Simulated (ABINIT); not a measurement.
# Band structure of BAs

BAs, cubic, space group F4̄3m (No. 216); a = 4.777 Å. The bands below were taken from an LDA calculation by ABINIT (a plane-wave cutoff of 925 eV). Dots are the computed points. Zero is the top of the valence band.

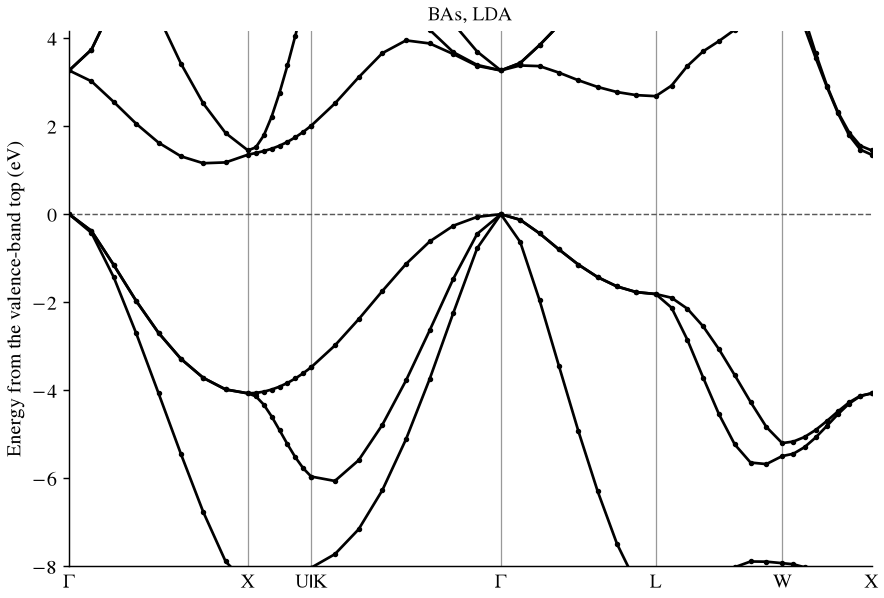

## Questions

1. Where on the path does the valence band peak?
2. Where is the bottom of the conduction band?
3. Is the gap on this path direct, and how large is it?

## Answers

1. At Γ.
2. Between X and Γ (about 25 % of the way from X).
3. Indirect, 1.16 eV; the smallest vertical gap is 3.26 eV.

LDA as a rule gives too small a gap, so the measured one is probably larger. Spin–orbit coupling isn't included.

Wall times in the study that this comes from, which may hold more runs than are used here (ABINIT, LDA, BAs, 2 atoms, cutoff 34 Ha), all on 1 thread of Arm Neoverse V1, shared host:

| run | k-mesh | wall time |
| --- | --- | --- |
| SCF | 8×8×8 | 22 s |
| bands | – | 21 s |

Each time is that of one step. Some steps read the files of earlier runs, which need not all be listed here.
